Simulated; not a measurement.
# MnO2 (Pyrolusite): which magnetic order is lowest

A self-consistent run ends on one state, which hangs on the start. Several orders of MnO2 (Pyrolusite) are therefore started and their energies compared.

Program: an electronic-structure code. Level of theory: PBEsol with U = 4 eV on Mn d; plane-wave spin-polarised DFT, collinear, default PAW files, self-consistent single point. Results are calculated unless marked as measured.

**Measured values to reproduce.**

“Local electronic structure of dilute hydrogen in beta-MnO2” (2024, arxiv:2401.02109) quotes from earlier work for MnO2, rutile (bulk crystal): moment (ordered Mn moment in helical phase) 2.34 μB [Earlier experimental value quoted in discussion; measurement temperature and sample not …].

Report form: the programs' logs are mostly left out.

In doubt: warnings of the run leave room for a lower electronic state (step 2), so energies may not be the lowest and differences between runs may mislead.

## (1) Set-up

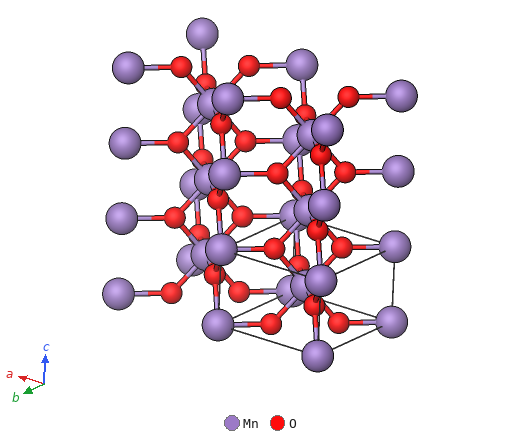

The starting structure, seen from a free direction (manganese light purple, oxygen red). 2×1×3 cells are drawn. Some periodic images of atoms are drawn too.

## (2) Start 1: ferro ++

The first start has every moment pointing the same way.

The input, input.yaml:

```yaml
crystal:
  lattice:
    - [4.3983, 0.0, 0.0]
    - [0.0, 4.3983, 0.0]
    - [0.0, 0.0, 2.873]
  atoms:
    - { symbol: Mn, position: [0.0, 0.0, 0.0], spin: 4.5 }
    - { symbol: Mn, position: [0.5, 0.5, 0.5], spin: 4.5 }
    - { symbol: O, position: [0.30515, 0.30515, 0.0] }
    - { symbol: O, position: [0.19485, 0.80515, 0.5] }
    - { symbol: O, position: [0.69485, 0.69485, 0.0] }
    - { symbol: O, position: [0.80515, 0.19485, 0.5] }
magnetization:
  spin_polarized: true
kpoints:
  mp_grid: { grid: [8, 8, 10] }
hamiltonian:
  xc: pbesol
  hubbard:
    sites: [{ species: Mn, l: d, u_eff: 4.0 }]
    projectors: ortho-atomic
scf:
  occupations: { method: fermi_dirac, width: 0.05 }
checkpoint:
  write: ground.run
  compress: false
  write_wavefunctions: false
  write_every: 100000
```

Run with:

```
$ dft run input.yaml --threads 8 --pin off --max-ram 15360MiB --backend cpu --events-out ev --progress --plain --runs-dir out
```

The job ended after 5.7 s (8 threads of Arm Neoverse V1, shared host; peak memory 0.67 GiB; 35 s of CPU time).

Site moment by atom:

```tsv
atom	site moment (μB)
Mn1	2.67
Mn2	2.67
O3	-0.06
O4	-0.06
O5	-0.06
O6	-0.06
```

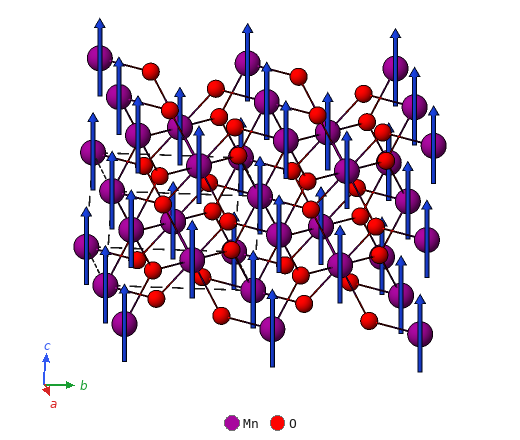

Site moment as arrows, the longest 2.67 μB. Up and down stand for the sign. Arrows give size and sign along the axis of quantisation, drawn up and down the page. 2×2×2 cells are drawn. Some periodic images of atoms are drawn too.

The run ends ferromagnetic, with moments up to 2.67 μB.

## (3) Start 2: antiferro q=(0,1/2,1/2) +−+−

Wavevectors q are in fractions of the reciprocal vectors of the first cell as typed.

Opposed moments come next.

The shells start from the occupation matrices of the lowest run so far, in the hope that the orders share one orbital state.

This order needs a doubled cell of 12 atoms.

The input, input.yaml:

```yaml
crystal:
  lattice:
    - [4.3983, 0.0, 0.0]
    - [0.0, 8.7966, 0.0]
    - [0.0, 4.3983, 2.873]
  atoms:
    - { symbol: Mn, position: [0.0, 0.0, 0.0], spin: 4.5 }
    - { symbol: Mn, position: [0.0, 0.5, 0.0], spin: -4.5 }
    - { symbol: Mn, position: [0.5, 0.0, 0.5], spin: 4.5 }
    - { symbol: Mn, position: [0.5, 0.5, 0.5], spin: -4.5 }
    - { symbol: O, position: [0.30515, 0.152575, 0.0] }
    - { symbol: O, position: [0.30515, 0.652575, 0.0] }
    - { symbol: O, position: [0.19485, 0.152575, 0.5] }
    - { symbol: O, position: [0.19485, 0.652575, 0.5] }
    - { symbol: O, position: [0.69485, 0.347425, 0.0] }
    - { symbol: O, position: [0.69485, 0.847425, 0.0] }
    - { symbol: O, position: [0.80515, 0.847425, 0.5] }
    - { symbol: O, position: [0.80515, 0.347425, 0.5] }
magnetization:
  spin_polarized: true
kpoints:
  mp_grid: { grid: [7, 6, 10] }
hamiltonian:
  xc: pbesol
  hubbard:
    occupation_matrices:
      a0_more:
        matrix:
          - [0.8699, 0.0, 0.0, 0.0, 0.1862]
          - [0.0, 0.7716, 0.2182, 0.0, 0.0]
          - [0.0, 0.2182, 0.7716, 0.0, 0.0]
          - [0.0, 0.0, 0.0, 0.9949, 0.0]
          - [0.1862, 0.0, 0.0, 0.0, 0.6844]
      a0_less:
        matrix:
          - [0.1566, 0.0, 0.0, 0.0, -0.1065]
          - [0.0, 0.2458, -0.1064, 0.0, 0.0]
          - [0.0, -0.1064, 0.2458, 0.0, 0.0]
          - [0.0, 0.0, 0.0, 0.1452, 0.0]
          - [-0.1065, 0.0, 0.0, 0.0, 0.2515]
      a1_more:
        matrix:
          - [0.8699, 0.0, 0.0, 0.0, -0.1862]
          - [0.0, 0.7716, -0.2182, 0.0, 0.0]
          - [0.0, -0.2182, 0.7716, 0.0, 0.0]
          - [0.0, 0.0, 0.0, 0.9949, 0.0]
          - [-0.1862, 0.0, 0.0, 0.0, 0.6844]
      a1_less:
        matrix:
          - [0.1566, 0.0, 0.0, 0.0, 0.1065]
          - [0.0, 0.2458, 0.1064, 0.0, 0.0]
          - [0.0, 0.1064, 0.2458, 0.0, 0.0]
          - [0.0, 0.0, 0.0, 0.1452, 0.0]
          - [0.1065, 0.0, 0.0, 0.0, 0.2515]
    sites:
      - { site: 0, l: d, u_eff: 4.0, starting_ns: [{ spin: up, occupation_matrix: a0_more }, { spin: down, occupation_matrix: a0_less }] }
      - { site: 1, l: d, u_eff: 4.0, starting_ns: [{ spin: up, occupation_matrix: a0_less }, { spin: down, occupation_matrix: a0_more }] }
      - { site: 2, l: d, u_eff: 4.0, starting_ns: [{ spin: up, occupation_matrix: a1_more }, { spin: down, occupation_matrix: a1_less }] }
      - { site: 3, l: d, u_eff: 4.0, starting_ns: [{ spin: up, occupation_matrix: a1_less }, { spin: down, occupation_matrix: a1_more }] }
    projectors: ortho-atomic
scf:
  occupations: { method: fermi_dirac, width: 0.05 }
  lower_state_search: "off"
checkpoint:
  write: ground.run
  compress: false
  write_wavefunctions: false
  write_every: 100000
```

Wall time 16 s (8 threads); peak memory 1.9 GiB; 2 min of CPU time.

Site moment by atom:

```tsv
atom	site moment (μB)
Mn1	2.57
Mn2	-2.57
Mn3	2.57
Mn4	-2.57
O5	-0.02
O6	0.02
O7	-0.02
O8	0.02
O9	0.02
O10	-0.02
O11	-0.02
O12	0.02
```

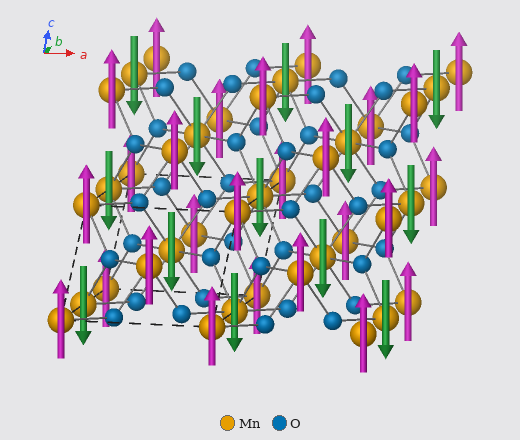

Site moment as arrows, the longest 2.57 μB. Up and down stand for the sign. Arrows give size and sign along the axis of quantisation, drawn up and down the page. The two directions have two colours. Bonds to atoms that aren't drawn are left out. 2×1×2 cells are drawn. Some periodic images of atoms are drawn too.

The run ends antiferromagnetic, with moments up to 2.57 μB, 7.68 meV an atom below the first run in free energy.

## (4) Order 3, typed as antiferro +−

A self-consistent run from these starting moments shows which magnetic state they lead to.

The shells start from the occupation matrices of the lowest run so far, in the hope that the orders share one orbital state.

The input, input.yaml:

```yaml
crystal:
  lattice:
    - [4.3983, 0.0, 0.0]
    - [0.0, 4.3983, 0.0]
    - [0.0, 0.0, 2.873]
  atoms:
    - { symbol: Mn, position: [0.0, 0.0, 0.0], spin: 4.5 }
    - { symbol: Mn, position: [0.5, 0.5, 0.5], spin: -4.5 }
    - { symbol: O, position: [0.30515, 0.30515, 0.0] }
    - { symbol: O, position: [0.19485, 0.80515, 0.5] }
    - { symbol: O, position: [0.69485, 0.69485, 0.0] }
    - { symbol: O, position: [0.80515, 0.19485, 0.5] }
magnetization:
  spin_polarized: true
kpoints:
  mp_grid: { grid: [8, 8, 10] }
hamiltonian:
  xc: pbesol
  hubbard:
    occupation_matrices:
      a0_more:
        matrix:
          - [0.8545, 0.0008, -0.0066, -0.0003, 0.2106]
          - [0.0008, 0.7679, 0.2206, 0.0007, 0.0064]
          - [-0.0066, 0.2206, 0.7697, -0.0001, 0.0032]
          - [-0.0003, 0.0007, -0.0001, 0.9925, 0.0001]
          - [0.2106, 0.0064, 0.0032, 0.0001, 0.6601]
      a0_less:
        matrix:
          - [0.1597, 0.0016, -0.0004, -0.0003, -0.1171]
          - [0.0016, 0.259, -0.0908, -0.0041, 0.0008]
          - [-0.0004, -0.0908, 0.2606, -0.0035, -0.0008]
          - [-0.0003, -0.0041, -0.0035, 0.1655, 0.0006]
          - [-0.1171, 0.0008, -0.0008, 0.0006, 0.2684]
      a1_more:
        matrix:
          - [0.8545, -0.0008, -0.0066, -0.0003, -0.2106]
          - [-0.0008, 0.7679, -0.2206, -0.0007, 0.0064]
          - [-0.0066, -0.2206, 0.7697, -0.0001, -0.0032]
          - [-0.0003, -0.0007, -0.0001, 0.9925, -0.0001]
          - [-0.2106, 0.0064, -0.0032, -0.0001, 0.6601]
      a1_less:
        matrix:
          - [0.1597, -0.0016, -0.0004, -0.0003, 0.1171]
          - [-0.0016, 0.259, 0.0908, 0.0041, 0.0008]
          - [-0.0004, 0.0908, 0.2606, -0.0035, 0.0008]
          - [-0.0003, 0.0041, -0.0035, 0.1655, -0.0006]
          - [0.1171, 0.0008, 0.0008, -0.0006, 0.2684]
    sites:
      - { site: 0, l: d, u_eff: 4.0, starting_ns: [{ spin: up, occupation_matrix: a0_more }, { spin: down, occupation_matrix: a0_less }] }
      - { site: 1, l: d, u_eff: 4.0, starting_ns: [{ spin: up, occupation_matrix: a1_less }, { spin: down, occupation_matrix: a1_more }] }
    projectors: ortho-atomic
scf:
  occupations: { method: fermi_dirac, width: 0.05 }
  lower_state_search: "off"
checkpoint:
  write: ground.run
  compress: false
  write_wavefunctions: false
  write_every: 100000
```

The job ended after 15 s (8 threads; peak memory 1.3 GiB).

Site moment by atom:

```tsv
atom	site moment (μB)
Mn1	2.57
Mn2	-2.57
O3	-0.01
O4	0.01
O5	-0.01
O6	0.01
```

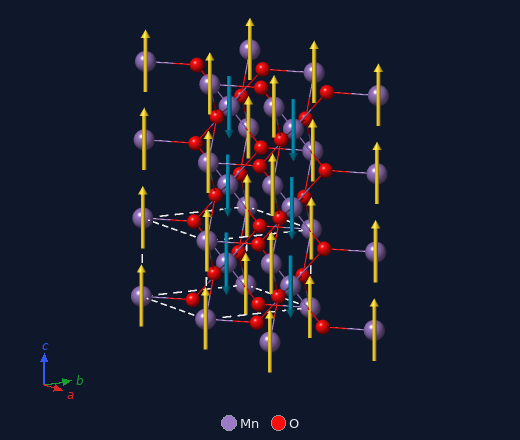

Site moment as arrows, the longest 2.57 μB. Up and down stand for the sign. Arrows give size and sign along the axis of quantisation, drawn up and down the page. The two directions have two colours. 2×1×3 cells are drawn. Some periodic images of atoms are drawn too.

The run ends antiferromagnetic, with moments up to 2.57 μB, 7.62 meV an atom below the first run in free energy.

## (5) Start 4: antiferro q=(0,1/2,0) +−+−

The shells start from the occupation matrices of the lowest run so far, in the hope that the orders share one orbital state.

The cell is doubled to 12 atoms to hold this order.

Edit input.yaml of step 4 so:

```diff
@@ -3,3 +3,3 @@
     - [4.3983, 0.0, 0.0]
-    - [0.0, 4.3983, 0.0]
+    - [0.0, 8.7966, 0.0]
     - [0.0, 0.0, 2.873]
@@ -7,7 +7,13 @@
     - { symbol: Mn, position: [0.0, 0.0, 0.0], spin: 4.5 }
-    - { symbol: Mn, position: [0.5, 0.5, 0.5], spin: -4.5 }
-    - { symbol: O, position: [0.30515, 0.30515, 0.0] }
-    - { symbol: O, position: [0.19485, 0.80515, 0.5] }
-    - { symbol: O, position: [0.69485, 0.69485, 0.0] }
-    - { symbol: O, position: [0.80515, 0.19485, 0.5] }
+    - { symbol: Mn, position: [0.0, 0.5, 0.0], spin: -4.5 }
+    - { symbol: Mn, position: [0.5, 0.25, 0.5], spin: 4.5 }
+    - { symbol: Mn, position: [0.5, 0.75, 0.5], spin: -4.5 }
+    - { symbol: O, position: [0.30515, 0.152575, 0.0] }
+    - { symbol: O, position: [0.30515, 0.652575, 0.0] }
+    - { symbol: O, position: [0.19485, 0.402575, 0.5] }
+    - { symbol: O, position: [0.19485, 0.902575, 0.5] }
+    - { symbol: O, position: [0.69485, 0.347425, 0.0] }
+    - { symbol: O, position: [0.69485, 0.847425, 0.0] }
+    - { symbol: O, position: [0.80515, 0.097425, 0.5] }
+    - { symbol: O, position: [0.80515, 0.597425, 0.5] }
 magnetization:
@@ -15,3 +21,3 @@
 kpoints:
-  mp_grid: { grid: [8, 8, 10] }
+  mp_grid: { grid: [8, 4, 10] }
 hamiltonian:
@@ -50,3 +56,5 @@
       - { site: 0, l: d, u_eff: 4.0, starting_ns: [{ spin: up, occupation_matrix: a0_more }, { spin: down, occupation_matrix: a0_less }] }
-      - { site: 1, l: d, u_eff: 4.0, starting_ns: [{ spin: up, occupation_matrix: a1_less }, { spin: down, occupation_matrix: a1_more }] }
+      - { site: 1, l: d, u_eff: 4.0, starting_ns: [{ spin: up, occupation_matrix: a0_less }, { spin: down, occupation_matrix: a0_more }] }
+      - { site: 2, l: d, u_eff: 4.0, starting_ns: [{ spin: up, occupation_matrix: a1_more }, { spin: down, occupation_matrix: a1_less }] }
+      - { site: 3, l: d, u_eff: 4.0, starting_ns: [{ spin: up, occupation_matrix: a1_less }, { spin: down, occupation_matrix: a1_more }] }
     projectors: ortho-atomic
```

Wall time 24 s (8 threads); peak memory 1.6 GiB; 3.1 min of CPU time.

The run ends antiferromagnetic, with moments up to 2.61 μB, 5.54 meV an atom below the first run in free energy.

## (6) Start 5: antiferro q=(1/2,1/2,1/2) +−+−

The shells start from the occupation matrices of the lowest run so far, in the hope that the orders share one orbital state.

This order needs a doubled cell of 12 atoms.

This run holds the same structure in another cell (a 4.398 → 8.797 Å, b 8.797 → 6.220 Å, c 2.873 → 5.253 Å, α 90.0 → 53.7°, β 90.0 → 33.2°, γ 90.0 → 45.0°).

input.yaml, the sections that differ from step 5:

```yaml
crystal:
  lattice:
    - [8.7966, 0.0, 0.0]
    - [4.3983, 4.3983, 0.0]
    - [4.3983, 0.0, 2.873]
  atoms:
    - { symbol: Mn, position: [0.0, 0.0, 0.0], spin: 4.5 }
    - { symbol: Mn, position: [0.5, 0.0, 0.0], spin: -4.5 }
    - { symbol: Mn, position: [0.75, 0.5, 0.5], spin: 4.5 }
    - { symbol: Mn, position: [0.25, 0.5, 0.5], spin: -4.5 }
    - { symbol: O, position: [0.0, 0.30515, 0.0] }
    - { symbol: O, position: [0.5, 0.30515, 0.0] }
    - { symbol: O, position: [0.44485, 0.80515, 0.5] }
    - { symbol: O, position: [0.94485, 0.80515, 0.5] }
    - { symbol: O, position: [0.0, 0.69485, 0.0] }
    - { symbol: O, position: [0.5, 0.69485, 0.0] }
    - { symbol: O, position: [0.05515, 0.19485, 0.5] }
    - { symbol: O, position: [0.55515, 0.19485, 0.5] }
kpoints:
  mp_grid: { grid: [7, 7, 14] }
# magnetization, hamiltonian, scf, checkpoint: as in step 5
```

Run time: 40 s. Hardware: 8 threads; peak memory 2.5 GiB; 5.2 min of CPU time.

The run ends antiferromagnetic, with moments up to 2.57 μB, 4.87 meV an atom below the first run in free energy.

## (7) Start 6: antiferro q=(0,0,1/2) +−+−

The shells start from the occupation matrices of the lowest run so far, in the hope that the orders share one orbital state.

The cell is doubled to 12 atoms to hold this order.

This run holds the same structure in another cell (a 8.797 → 4.398 Å, b 6.220 → 4.398 Å, c 5.253 → 5.746 Å, α 53.7 → 90.0°, β 33.2 → 90.0°, γ 45.0 → 90.0°).

input.yaml, the sections that differ from step 6:

```yaml
crystal:
  lattice:
    - [4.3983, 0.0, 0.0]
    - [0.0, 4.3983, 0.0]
    - [0.0, 0.0, 5.746]
  atoms:
    - { symbol: Mn, position: [0.0, 0.0, 0.0], spin: 4.5 }
    - { symbol: Mn, position: [0.0, 0.0, 0.5], spin: -4.5 }
    - { symbol: Mn, position: [0.5, 0.5, 0.25], spin: 4.5 }
    - { symbol: Mn, position: [0.5, 0.5, 0.75], spin: -4.5 }
    - { symbol: O, position: [0.30515, 0.30515, 0.0] }
    - { symbol: O, position: [0.30515, 0.30515, 0.5] }
    - { symbol: O, position: [0.19485, 0.80515, 0.25] }
    - { symbol: O, position: [0.19485, 0.80515, 0.75] }
    - { symbol: O, position: [0.69485, 0.69485, 0.0] }
    - { symbol: O, position: [0.69485, 0.69485, 0.5] }
    - { symbol: O, position: [0.80515, 0.19485, 0.25] }
    - { symbol: O, position: [0.80515, 0.19485, 0.75] }
kpoints:
  mp_grid: { grid: [8, 8, 5] }
# magnetization, hamiltonian, scf, checkpoint: as in step 6
```

Wall time 22 s (8 threads); peak memory 1.5 GiB.

The run ends antiferromagnetic, with moments up to 2.56 μB, 5.12 meV an atom below the first run in free energy.

## (8) Order 7, typed as ferro ++

An open shell under U can end in several orbital states, so this order is run again from the occupation matrices of the lowest run so far.

Edit input.yaml of step 7 so:

```diff
@@ -4,16 +4,10 @@
     - [0.0, 4.3983, 0.0]
-    - [0.0, 0.0, 5.746]
+    - [0.0, 0.0, 2.873]
   atoms:
     - { symbol: Mn, position: [0.0, 0.0, 0.0], spin: 4.5 }
-    - { symbol: Mn, position: [0.0, 0.0, 0.5], spin: -4.5 }
-    - { symbol: Mn, position: [0.5, 0.5, 0.25], spin: 4.5 }
-    - { symbol: Mn, position: [0.5, 0.5, 0.75], spin: -4.5 }
+    - { symbol: Mn, position: [0.5, 0.5, 0.5], spin: 4.5 }
     - { symbol: O, position: [0.30515, 0.30515, 0.0] }
-    - { symbol: O, position: [0.30515, 0.30515, 0.5] }
-    - { symbol: O, position: [0.19485, 0.80515, 0.25] }
-    - { symbol: O, position: [0.19485, 0.80515, 0.75] }
+    - { symbol: O, position: [0.19485, 0.80515, 0.5] }
     - { symbol: O, position: [0.69485, 0.69485, 0.0] }
-    - { symbol: O, position: [0.69485, 0.69485, 0.5] }
-    - { symbol: O, position: [0.80515, 0.19485, 0.25] }
-    - { symbol: O, position: [0.80515, 0.19485, 0.75] }
+    - { symbol: O, position: [0.80515, 0.19485, 0.5] }
 magnetization:
@@ -21,3 +15,3 @@
 kpoints:
-  mp_grid: { grid: [8, 8, 5] }
+  mp_grid: { grid: [8, 8, 10] }
 hamiltonian:
@@ -56,5 +50,3 @@
       - { site: 0, l: d, u_eff: 4.0, starting_ns: [{ spin: up, occupation_matrix: a0_more }, { spin: down, occupation_matrix: a0_less }] }
-      - { site: 1, l: d, u_eff: 4.0, starting_ns: [{ spin: up, occupation_matrix: a0_less }, { spin: down, occupation_matrix: a0_more }] }
-      - { site: 2, l: d, u_eff: 4.0, starting_ns: [{ spin: up, occupation_matrix: a1_more }, { spin: down, occupation_matrix: a1_less }] }
-      - { site: 3, l: d, u_eff: 4.0, starting_ns: [{ spin: up, occupation_matrix: a1_less }, { spin: down, occupation_matrix: a1_more }] }
+      - { site: 1, l: d, u_eff: 4.0, starting_ns: [{ spin: up, occupation_matrix: a1_more }, { spin: down, occupation_matrix: a1_less }] }
     projectors: ortho-atomic
```

The job ended after 12 s (8 threads; peak memory 0.96 GiB).

The run ends ferromagnetic, with moments up to 2.67 μB.

It ends on the same state as the earlier run of this order.

## (9) The states side by side

Lowest of the starts tried; no proof of the ground state. Ranking, by row:

```tsv
typed order	final state	order kept	energy over the lowest (meV an atom)	energy (meV a magnetic atom)	largest moment (μB)	net moment (μB a cell)	atoms
antiferro q=(0,1/2,1/2) +-+-	antiferromagnetic	yes	0	0	2.574	0	12
antiferro +-	antiferromagnetic	yes	0.06	0.179	2.569	0	6
antiferro q=(0,1/2,0) +-+-	antiferromagnetic	yes	2.144	6.433	2.606	0	12
antiferro q=(0,0,1/2) +-+-	antiferromagnetic	yes	2.561	7.681	2.564	0	12
antiferro q=(1/2,1/2,1/2) +-+-	antiferromagnetic	yes	2.809	8.428	2.569	0	12
ferro ++	ferromagnetic	yes	7.682	23.05	2.672	6.021	6
```

## (10) Outcome

| Property | Result |
| --- | --- |
| lowest state found | antiferromagnetic (typed antiferro q=(0,1/2,1/2) +−+−) |
| largest site moment in that state | 2.57 μB |
| net moment a cell in that state | 0 μB |
| next state | antiferromagnetic, 0.179 meV a magnetic atom higher |

**Reading.** Of the runs that finished, the antiferromagnetic state from the start «antiferro q=(0,1/2,1/2) +−+−» lies lowest, with moments up to 2.57 μB, 0.18 meV a magnetic atom below the next, another antiferromagnetic state. The two lowest states lie so close that the mesh, the functional or spin–orbit coupling could swap them. The moments on Mn change by no more than 5 % between the orders, so they keep their size. These are free energies at a smearing of 0.05 eV; extrapolated to zero width the step to the next state is 0.230 meV a magnetic atom.

Caveats: The k meshes of the cells are not all equivalent, which blurs small differences. Only free energies at a smearing of 0.05 eV are compared; with states at the Fermi level the differences shift at zero width. Only 6 distinct end states were reached, which is no proof of the ground state: further patterns and wavevectors are not in the ranking. Computed site moments are spin alone, inside a sphere; measured ones hold the orbital part as well. The cell is a database entry; whether it is the phase that this substance takes at low temperature was not checked, so the results belong to this structure alone. The program's own search for lower states was off in the run that this rests on.

Computed beside measured:

| quantity | measured | PBEsol with U = 4 eV on Mn d |
| --- | --- | --- |
| moment (Mn) (μB) | 2.34 | 2.57 (+10.0 %) |

Measured values from arxiv:2401.02109 (2024).

How well it matches: The moment is off by +10.0 %. No cell relaxation is part of this session.

[Logs and program files are shortened in this print: banners, set-up blocks, solver, clock and traceback lines can be left out without a mark of their own.]

[Logs are printed without paths, hosts, clocks, repeated set-up lines and the standing remarks that a program may print on its own settings, such as how far it seeks lower states.]

[Hosts, paths, dates, database ids (printed as entryN), source tags and the programs' standing remarks are cut or masked in the printed files.]

[Where a cell is said to come from a database of computed structures, the database is the Materials Project.]
